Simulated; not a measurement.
# Where the states of SnO monolayer compressed by 2 % lie

SnO monolayer compressed by 2 %; a = 3.723 Å in the plane. A PBEsol calculation by the program (a plane-wave cutoff of 420 eV and 8 × 8 × 1 k-points). The curves are smoothed (Gaussian, σ = 0.3 eV). Zero is the top of the valence band.

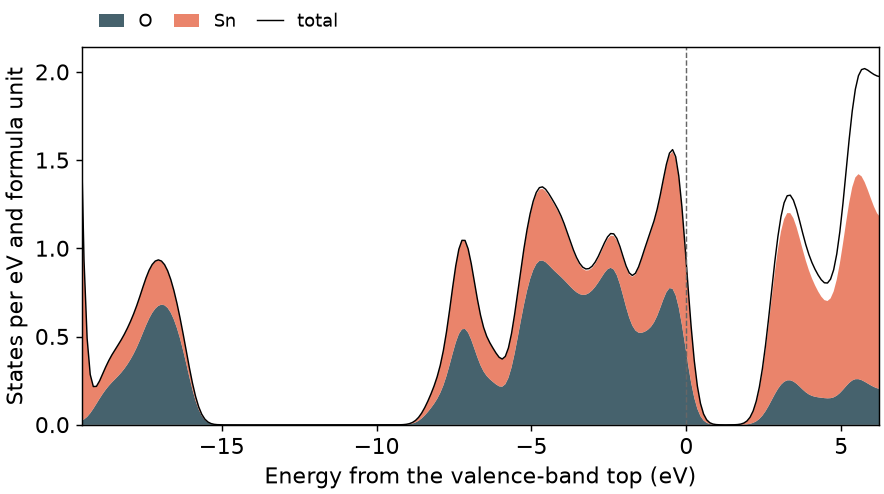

At the top of the valence band, within 1 eV of its edge, the states are a mix of O 2p (48 %), Sn 5p (27 %) and Sn 5s (24 %). Above the gap of 2.6 eV, the first 1.5 eV of empty states are mainly Sn 5p (68 %) with O 2p (11 %). The tallest filled peak in the plot stands near −0.4 eV and is a mix of O 2p (51 %), Sn 5p (25 %) and Sn 5s (23 %). The filled states in the plot form two groups, 7.6 eV from each other: 8 electrons per formula unit between −8.3 and 0.0 eV (O 2p leads) and 2 electrons per formula unit between −19.1 and −15.9 eV (O 2s leads).

PBEsol as a rule gives too small a gap.

Measured cost: 11 s on 4 threads of Arm Neoverse V2, shared host (SCF, states at listed k-points and DOS, PBEsol, SnO, 4 atoms, k-mesh 8×8×1, cutoff 420 eV).
